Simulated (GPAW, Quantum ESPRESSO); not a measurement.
# Core-hole calculation of the C K edge in TaC (Fm-3m)

Aim: the C K edge of TaC (Fm-3m) by two routes, a Lanczos recursion (XSpectra) and a sum over empty bands (GPAW), to see which features are robust.

Program: Quantum ESPRESSO 7.5. Level of theory: core-hole supercells, plane-wave PAW PBE, without spin-orbit coupling (first program; GPAW 26.7.0 follows as the second). Results are calculated unless marked as measured.

The database entry behind the starting cell differs from later determinations by our own check (0.1 to 0.3 % short, probably kX units), so it need not match the best structure at ambient conditions.

### Step 1. Set-up

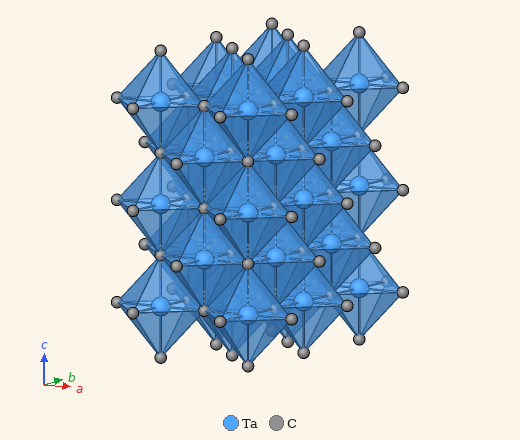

The starting structure, seen from a free direction (tantalum blue, carbon grey). 1×2×2 cells are drawn. This picture shows the conventional cell, with its axes. Some periodic images of atoms are drawn too.

### Step 2. The field without a hole (Quantum ESPRESSO)

A plain self-consistent run shows whether there is a gap, which decides the set-up of the core-hole run.

scf.in

```
&control
   calculation='scf', prefix='x', pseudo_dir='../pp', outdir='tmp', tprnfor=.true.
/
&system
   ibrav=0, nat=2, ntyp=2, nbnd=13
   ecutwfc=43, ecutrho=360
   occupations='smearing', smearing='mv', degauss=0.015
/
&electrons
   conv_thr=2.0e-08, electron_maxstep=120
   mixing_beta=0.5
/
ATOMIC_SPECIES
Ta 1.0 Ta.pbe-spn-kjpaw.UPF
C3 1.0 C.pbe-n-kjpaw.UPF
CELL_PARAMETERS angstrom
  0.00000000 2.22300000 2.22300000
  2.22300000 0.00000000 2.22300000
  2.22300000 2.22300000 0.00000000
ATOMIC_POSITIONS crystal
Ta   0.00000000 0.00000000 0.00000000
C3   0.50000000 0.50000000 0.50000000
K_POINTS automatic
10 10 10 0 0 0
```

Ta.pbe-spn-kjpaw.ld1.in

```
&input
   title='Ta', zed=73., rel=1, iswitch=3, dft='PBE',
   config='[Xe] 4f14 6s2 6p0 5d3'
/
&inputp
   file_pseudopw='Ta.pbe-spn-kjpaw.UPF', author='',
   lpaw=.true.,
   pseudotype=3,
   lloc=-1,
   rcloc=2.3,
   which_augfun='PSQ',
   rmatch_augfun_nc=.true.,
   nlcc=.true.,
   new_core_ps=.true.,
   rcore=1.2,
   tm=.true.,
   lgipaw_reconstruction=.true., use_paw_as_gipaw=.true.
/
6
5S  1  0  2.00  0.00  1.00  1.50  0.0
6S  2  0  2.00  0.00  1.00  1.50  0.0
5P  2  1  6.00  0.00  1.10  1.40  0.0
6P  3  1  0.00 -2.40  1.10  1.40  0.0
5D  3  2  3.00  0.00  1.50  1.80  0.0
5D  3  2  0.00  0.05  1.50  1.80  0.0
```

C.pbe-n-kjpaw.ld1.in

```
&input
   title='C', zed=6., rel=1, iswitch=3, dft='PBE',
   config='[He] 2s2 2p2'
/
&inputp
   file_pseudopw='C.pbe-n-kjpaw.UPF', author='',
   lpaw=.true.,
   pseudotype=3,
   lloc=-1,
   rcloc=0.9,
   which_augfun='PSQ',
   rmatch_augfun_nc=.true.,
   nlcc=.true.,
   new_core_ps=.true.,
   rcore=0.7,
   tm=.true.,
   lgipaw_reconstruction=.true., use_paw_as_gipaw=.true.
/
4
2S  1  0  2.00  0.00  1.00  1.20  0.0
2S  1  0  0.00  3.00  1.00  1.20  0.0
2P  2  1  2.00  0.00  0.90  1.40  0.0
2P  2  1  0.00  0.05  0.90  1.40  0.0
```

Launch:

```sh
$ OMP_NUM_THREADS=1 mpirun --oversubscribe --bind-to none -np 4 pw.x -nk 4 -in scf.in > scf.out
```

What it wrote:

```text
     [... banner and references ...]
using ibrav=0 with symmetry is DISCOURAGED, use correct ibrav instead

     G-vector sticks info
     --------------------

     Using Slab Decomposition

     bravais-lattice index     =            0
     lattice parameter (alat)  =       5.9409  a.u.
     unit-cell volume          =     148.2672 (a.u.)^3
     number of atoms/cell      =            2
     number of atomic types    =            2
     number of electrons       =        17.00
     number of Kohn-Sham states=           13
     kinetic-energy cutoff     =      43.0000  Ry
     charge density cutoff     =     360.0000  Ry
     scf convergence threshold =      2.0E-08
     mixing beta               =       0.5000
     number of iterations used =            8  plain     mixing
     Exchange-correlation= SLA  PW   PBX  PBC
                           (   1   4   3   4   0   0   0)

     celldm(1)=   5.940915  celldm(2)=   0.000000  celldm(3)=   0.000000
     celldm(4)=   0.000000  celldm(5)=   0.000000  celldm(6)=   0.000000

     crystal axes: (cart. coord. in units of alat)
               a(1) = (   0.000000   0.707107   0.707107 )
               a(2) = (   0.707107   0.000000   0.707107 )
               a(3) = (   0.707107   0.707107   0.000000 )

     reciprocal axes: (cart. coord. in units 2 pi/alat)
               b(1) = ( -0.707107  0.707107  0.707107 )
               b(2) = (  0.707107 -0.707107  0.707107 )
               b(3) = (  0.707107  0.707107 -0.707107 )

     PseudoPot. #1 for Ta:     Pseudo is Projector augmented-wave + core cor, Zval = 13.0

     ../pp/C.pbe-n-kjpaw.UPF
     Pseudo is Projector augmented-wave + core cor, Zval =  4.0
     Shape of augmentation charge: PSQ
     Using radial grid of 1073 points,  4 beta functions with:
                l(1) =   0
                l(2) =   0
                l(3) =   1
                l(4) =   1
     Q(r) pseudized with 0 coefficients

     atomic species   valence    mass     pseudopotential
     Ta               13.00     1.00000     Ta( 1.00)
     C3                4.00     1.00000     C ( 1.00)

     48 Sym. Ops., with inversion, found

   Cartesian axes

     site n.     atom                  positions (alat units)
         1        Ta     tau(   1) = (   0.0000000   0.0000000   0.0000000  )
         2        C3     tau(   2) = (   0.7071068   0.7071068   0.7071068  )

     number of k points=    47  Marzari-Vanderbilt smearing, width (Ry)=  0.0150
                       cart. coord. in units 2pi/alat
        k(    1) = (   0.0000000   0.0000000   0.0000000), wk =   0.0020000
        k(    2) = (   0.0707107   0.0707107  -0.0707107), wk =   0.0160000
        k(    3) = (   0.1414214   0.1414214  -0.1414214), wk =   0.0160000
        k(    4) = (   0.2121320   0.2121320  -0.2121320), wk =   0.0160000
        k(    5) = (   0.2828427   0.2828427  -0.2828427), wk =   0.0160000
[...]
k(   45) = (  -0.1414214  -0.4242641   0.7071068), wk =   0.0480000
        k(   46) = (  -0.0707107  -0.3535534   0.6363961), wk =   0.0480000
        k(   47) = (  -0.7071068   0.2828427   0.0000000), wk =   0.0240000

     Dense  grid:    16961 G-vectors     FFT dimensions: (  36,  36,  36)

     Smooth grid:     5673 G-vectors     FFT dimensions: (  25,  25,  25)

     Initial potential from superposition of free atoms

     starting charge      16.9991, renormalised to      17.0000
     Starting wfcs are   14 randomized atomic wfcs
     Checking if some PAW data can be deallocated...

     per-process dynamical memory:    22.6 Mb

     Self-consistent Calculation

     iteration #  1     ecut=    43.00 Ry     beta= 0.50
     Davidson diagonalization with overlap
     ethr =  1.00E-02,  avg # of iterations =  2.5

     total energy              =    -745.46466846 Ry
     estimated scf accuracy    <       0.56706056 Ry

     iteration #  2     ecut=    43.00 Ry     beta= 0.50
[...]
Davidson diagonalization with overlap
     ethr =  1.43E-08,  avg # of iterations =  2.0

     End of self-consistent calculation

          k = 0.0000 0.0000 0.0000 (   725 PWs)   bands (ev):

   -48.7431 -14.9623 -14.9623 -14.9623   5.2448  18.7577  18.7577  18.7577
    19.5225  19.5225  19.5225  20.7667  20.7667

          k = 0.0707 0.0707-0.0707 (   706 PWs)   bands (ev):

   -48.7384 -15.0347 -14.9693 -14.9693   5.5262  17.5199  17.9588  17.9588
    19.2930  19.2930  20.1876  22.3602  22.3602

          k = 0.1414 0.1414-0.1414 (   697 PWs)   bands (ev):

   -48.7265 -15.2232 -14.9881 -14.9881   6.3151  15.7226  16.5483  16.5483
    20.0029  20.0029  20.7620  24.6815  24.6815

          k = 0.2121 0.2121-0.2121 (   700 PWs)   bands (ev):

   -48.7118 -15.4491 -15.0114 -15.0114   7.4682  13.9375  15.4703  15.4703
    21.1147  21.1147  21.4756  27.0559  27.0559

          k = 0.2828 0.2828-0.2828 (   715 PWs)   bands (ev):

   -48.7000 -15.6254 -15.0311 -15.0311   8.7862  12.3180  14.8081  14.8081
    22.2874  22.2874  22.6384  26.9552  29.1073

          k =-0.3536-0.3536 0.3536 (   718 PWs)   bands (ev):

[...]
k = 0.1414-0.0000 0.0000 (   701 PWs)   bands (ev):

[...]
k = 0.2121 0.0707-0.0707 (   693 PWs)   bands (ev):

[...]
k =-0.2828-0.4243 0.4243 (   713 PWs)   bands (ev):

[...]
k =-0.2121-0.3536 0.3536 (   707 PWs)   bands (ev):

[...]
k =-0.1414-0.2828 0.2828 (   706 PWs)   bands (ev):

[...]
k =-0.0707-0.2121 0.2121 (   704 PWs)   bands (ev):

[...]
k = 0.0000-0.1414 0.1414 (   703 PWs)   bands (ev):

[...]
k = 0.2828-0.0000 0.0000 (   693 PWs)   bands (ev):

[...]
k = 0.0000-0.2828 0.2828 (   702 PWs)   bands (ev):

[...]
k = 0.4950 0.0707-0.0707 (   701 PWs)   bands (ev):

[...]
k = 0.5657-0.0000 0.0000 (   700 PWs)   bands (ev):

[...]
k = 0.0000-0.5657 0.5657 (   710 PWs)   bands (ev):

[...]
k =-0.7071 0.0000 0.0000 (   692 PWs)   bands (ev):

[...]
k = 0.2828 0.1414 0.0000 (   697 PWs)   bands (ev):

[...]
k = 0.3536 0.2121-0.0707 (   708 PWs)   bands (ev):

[...]
k = 0.4243 0.1414-0.0000 (   702 PWs)   bands (ev):

[...]
k = 0.0000-0.2828 0.4243 (   705 PWs)   bands (ev):

[...]
k =-0.0707-0.4950 0.6364 (   703 PWs)   bands (ev):

[...]
k = 0.0000-0.4243 0.5657 (   711 PWs)   bands (ev):

[...]
k =-0.7071 0.1414 0.0000 (   716 PWs)   bands (ev):

[...]
k =-0.1414-0.4243 0.7071 (   708 PWs)   bands (ev):

   -48.6836 -15.4942 -15.3259 -15.1671   8.3045  13.8824  15.1184  15.5516
    20.6592  22.6118  24.1978  25.0559  27.7650

          k =-0.0707-0.3536 0.6364 (   706 PWs)   bands (ev):

   -48.6811 -15.4612 -15.3806 -15.1898   8.3614  14.0389  15.0790  15.4324
    21.5474  21.6497  24.1781  25.7885  26.7691

          k =-0.7071 0.2828 0.0000 (   712 PWs)   bands (ev):

   -48.6797 -15.4766 -15.3547 -15.2261   8.1415  15.0329  15.0824  15.1418
    20.7369  22.5958  24.2506  24.9550  26.6373

     the Fermi energy is    20.0009 ev

!    total energy              =    -745.67155664 Ry
     total all-electron energy =    -31286.142165 Ry
     estimated scf accuracy    <          6.1E-09 Ry
     smearing contrib. (-TS)   =       0.00040994 Ry
     internal energy E=F+TS    =    -745.67196658 Ry

     The total energy is F=E-TS. E is the sum of the following terms:
     one-electron contribution =      -3.73209468 Ry
     hartree contribution      =      13.95172836 Ry
     xc contribution           =     -45.43971403 Ry
     ewald contribution        =    -114.44459406 Ry
     one-center paw contrib.   =    -596.00729218 Ry

     convergence has been achieved in  11 iterations

     Forces acting on atoms (cartesian axes, Ry/au):

     atom    1 type  1   force =    -0.00000000    0.00000000    0.00000000
     atom    2 type  2   force =    -0.00000000   -0.00000000   -0.00000000

     Total force =     0.000000     Total SCF correction =     0.000000

     XML data file, charge density, pseudopotentials, collected wavefunctions

=------------------------------------------------------------------------------=
   JOB DONE.
=------------------------------------------------------------------------------=
```

Run time: 4.7 s. Hardware: 4 MPI ranks of Arm Neoverse V1, shared host; peak memory 0.07 GiB; 18 s of CPU time.

Absorbing atoms carry a label of their own (element plus a letter or digit), as the spectrum program needs them as separate species.

The mesh shows no gap, so the system is treated as a metal and the core electron is put at the Fermi level (neutral cell).

### Step 3. Spectrum without a core hole, C atom 2 (Quantum ESPRESSO)

Without a hole the spectrum is the empty density of states of the right symmetry on the absorber, weighted by matrix elements. It needs only the small cell and serves as the baseline.

The absorber has 6 Ta at 2.22 Å (octahedral, site symmetry m-3m).

xspectra.in

```
&input_xspectra
   calculation='xanes_dipole', edge='K'
   prefix='x', outdir='tmp', xiabs=2, xe0=20.0009
   xonly_plot=.false., x_save_file='xanes.sav'
   xniter=3000, xcheck_conv=20, xerror=0.005
   xcoordcrys=.false., xepsilon(1)=1, xepsilon(2)=0, xepsilon(3)=0
/
&plot
   xnepoint=413, xemin=-10, xemax=45, terminator=.true., cut_occ_states=.true.
   xgamma=0.4
/
&pseudos
   filecore='../C.wfc'
/
&cut_occ
   cut_desmooth=0.1, cut_stepl=0.05, cut_stepu=0.05, cut_ierror=1e-5
/
11 11 11 0 0 0
```

Launch:

```sh
$ OMP_NUM_THREADS=1 mpirun --oversubscribe --bind-to none -np 4 xspectra.x -nk 4 -in xspectra.in > xspectra.out
```

What it wrote:

```text
     [... banner and references ...]
Reading input_file

     calculation: xanes_dipole

     xepsilon  [cartesian coordinates]:   1.000000   0.000000   0.000000

     xonly_plot: FALSE
        => complete calculation: Lanczos + spectrum plot

     filecore (core-wavefunction file): ../C.wfc

     main plot parameters:
        cut_occ_states: TRUE
        gamma_mode:  constant
        -> using xgamma [eV]:  0.40
        xemin [eV]: -10.00
        xemax [eV]:  45.00
        xnepoint:  413
        xe0 [eV]:  20.000900 (energy zero read in input file)

[...]
Results of STEP 1 successfully written in x_save_file
     x_save_file name:
     ->  xanes.sav
     x_save_file version:  2

     ... End STEP 1 ...

     ... Begin STEP 2 ...

     The spectrum is calculated using the following parameters:
        xe0 [eV]:   20.0009
        the occupied states are elimintate from the spectrum
        xemin [eV]: -10.00
        xemax [eV]:  45.00
        xnepoint:  413
        constant broadening parameter [eV]:    0.400
        Core level energy [eV]:  -284.2
         (from electron binding energy of neutral atoms in X-ray data booklet)

     Cross-section successfully written in xanes.dat

     ... End STEP 2 ...

                                END JOB XSpectra
```

It took 23 s on 4 MPI ranks; peak memory 0.12 GiB.

The C K spectrum, C atom 2, no core hole (energy from the energy zero of the input (xe0, at the border of filled and empty states); intensity scaled to a mean of 1 over the first 20 eV; the points at xe0, where the cut of filled states can leave a spike, are interpolated):

```csv
E (eV),intensity
-2.0,0.05
-0.5,0.18
1.0,0.69
2.5,0.95
4.0,1.22
5.5,0.61
7.0,0.80
8.5,1.16
10.0,1.93
11.5,1.48
13.0,2.01
14.5,1.06
16.0,0.65
17.5,0.54
19.0,0.20
20.5,0.44
22.0,0.31
23.5,0.23
25.0,0.68
26.5,0.41
28.0,0.81
29.5,1.44
31.0,1.40
```

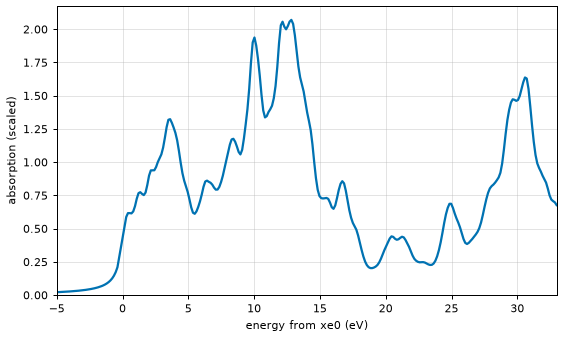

The C K edge, C atom 2, no core hole: main maxima at 10.0, 12.2 and 12.8 eV.

Main maxima below 24 eV (height): 3.6 eV (1.32), 6.4 eV (0.86), 8.4 eV (1.18), 10.0 eV (1.94), 12.2 eV (2.06) and 12.8 eV (2.07). A K edge sees empty p states; the first features are C p mixed into the empty d states of the Ta neighbours, and the broad ones above probably into the cations' higher empty bands.

### Step 4. Another broadening

The final state's lifetime shortens with energy, so measured features broaden above the edge; the saved Lanczos coefficients are redrawn with a width that grows.

xspectra_plot.in

```
&input_xspectra
   calculation='xanes_dipole', edge='K'
   prefix='x', outdir='tmp', xiabs=2, xe0=20.0009
   xonly_plot=.true., x_save_file='xanes.sav'
   xniter=3000, xcheck_conv=20, xerror=0.005
   xcoordcrys=.false., xepsilon(1)=1, xepsilon(2)=0, xepsilon(3)=0
/
&plot
   xnepoint=413, xemin=-10, xemax=45, terminator=.true., cut_occ_states=.true.
   gamma_mode='variable', gamma_energy(1)=4, gamma_energy(2)=25, gamma_value(1)=0.3, gamma_value(2)=2.5
/
&pseudos
   filecore='../C.wfc'
/
&cut_occ
   cut_desmooth=0.1, cut_stepl=0.05, cut_stepu=0.05, cut_ierror=1e-5
/
11 11 11 0 0 0
```

Launch:

```sh
$ OMP_NUM_THREADS=1 xspectra.x -in xspectra_plot.in > xspectra_plot.out
```

What it wrote:

```text
     [... banner and references ...]
Reading input_file
     -------------------------------------------------------------------------

     calculation: xanes_dipole

     xonly_plot: TRUE
        => only the spectrum plot

     main plot parameters:
        cut_occ_states: TRUE
        gamma_mode:  variable
        -> first, constant up to point ( 4.00, 0.30) [eV]
        -> then, linear up to point (25.00, 2.50) [eV]
        -> finally, constant up to xemax
        xemin [eV]: -10.00
        xemax [eV]:  45.00
        xnepoint:  413
[...]
xemin [eV]: -10.00
        xemax [eV]:  45.00
        xnepoint:  413
        energy-dependent broadening parameter:
         -> first, constant up to point ( 4.00, 0.30) [eV]
         -> then, linear up to point (25.00, 2.50) [eV]
         -> finally, constant up to xemax
        Core level energy [eV]:  -284.2
         (from electron binding energy of neutral atoms in X-ray data booklet)

     Cross-section successfully written in xanes.dat

     -------------------------------------------------------------------------
                                END JOB XSpectra
     -------------------------------------------------------------------------
[key lines of the parts left out:]
Fermi level [eV]:  20.3322
```

Run time: 10 s. Hardware: 1 MPI rank; peak memory 0.13 GiB.

With a Lorentzian half width 0.3 eV up to 4 eV, rising linearly to 2.5 eV at 25 eV, the maxima are 0.4 eV (0.67), 1.2 eV (0.83), 2.1 eV (1.01), 3.5 eV (1.45), 10.2 eV (1.51) and 12.3 eV (1.62).

### Step 5. Reference energy of the supercell (Quantum ESPRESSO)

The photon energy needs a difference of total energies, so the cell and mesh of the coming hole run are first run without a hole.

scf.in

```
&control
   calculation='scf', prefix='x', pseudo_dir='../pp', outdir='tmp', tprnfor=.true.
/
&system
   ibrav=0, nat=12, ntyp=2, nbnd=63
   ecutwfc=43, ecutrho=360
   occupations='smearing', smearing='mv', degauss=0.015
/
&electrons
   conv_thr=1.2e-07, electron_maxstep=120
   mixing_beta=0.5
/
ATOMIC_SPECIES
Ta 1.0 Ta.pbe-spn-kjpaw.UPF
C 1.0 C.pbe-n-kjpaw.UPF
CELL_PARAMETERS angstrom
  2.22300000 4.44600000 2.22300000
  4.44600000 -2.22300000 -2.22300000
  -2.22300000 4.44600000 -2.22300000
ATOMIC_POSITIONS crystal
Ta   0.00000000 0.00000000 0.00000000
Ta   0.50000000 0.33333333 0.16666667
Ta   0.00000000 0.66666667 0.33333333
Ta   0.00000000 0.33333333 0.66666667
Ta   0.50000000 0.66666667 0.83333333
Ta   0.50000000 0.00000000 0.50000000
C    0.75000000 0.00000000 0.75000000
C    0.25000000 0.33333333 0.91666667
C    0.75000000 0.66666667 0.08333333
C    0.75000000 0.33333333 0.41666667
C    0.25000000 0.66666667 0.58333333
C    0.25000000 0.00000000 0.25000000
K_POINTS automatic
5 6 6 0 0 0
```

Launch:

```sh
$ OMP_NUM_THREADS=1 mpirun --oversubscribe --bind-to none -np 4 pw.x -nk 4 -in scf.in > scf.out
```

What it wrote:

```text
     [... banner and references ...]
[banner, memory and clock lines left out]
Found identity + (  0.5000  0.3333  0.1667) symmetry
     This is a supercell, fractional translations are disabled
     using ibrav=0 with symmetry is DISCOURAGED, use correct ibrav instead

     G-vector sticks info

     bravais-lattice index     =            0
     lattice parameter (alat)  =      10.2900  a.u.
     unit-cell volume          =     889.6030 (a.u.)^3
[...]
atom    3 type  1   force =     0.00000640   -0.00000000   -0.00000640
[...]
atom   11 type  2   force =     0.00002866   -0.00000022   -0.00002894
     atom   12 type  2   force =    -0.00000027   -0.00000009   -0.00000027

     Total force =     0.000084     Total SCF correction =     0.000068
     SCF correction compared to forces is large: reduce conv_thr to get better values

     XML data file, charge density, pseudopotentials, collected wavefunctions
[key lines of the parts left out:]
!    total energy              =   -4474.02567274 Ry
the Fermi energy is    20.0738 ev
convergence has been achieved in  12 iterations
```

The job ended after 2.5 min (4 MPI ranks; peak memory 0.26 GiB).

Reference energy: -2554017.846 eV with the cores included.

[end of part 1 of 4]

[Banner, clock and machine lines of the logs are left out without a mark of their own.]

[Logs are printed without paths, hosts, clocks, repeated set-up lines and the standing remarks that a program may print on its own settings, such as how far it seeks lower states.]

[Hosts, paths, dates, database ids (printed as entryN), source tags and the programs' standing remarks are cut or masked in the printed files.]

[Lists of maxima count a maximum above −3 eV only where it reaches 4 % of the highest in the window and stands out from its surroundings by 2 % of it (1.5 % where it reaches 55 %); shoulders and weaker maxima are passed over, and of the rest the first, up to two pre-edge ones and the few strongest are named.]
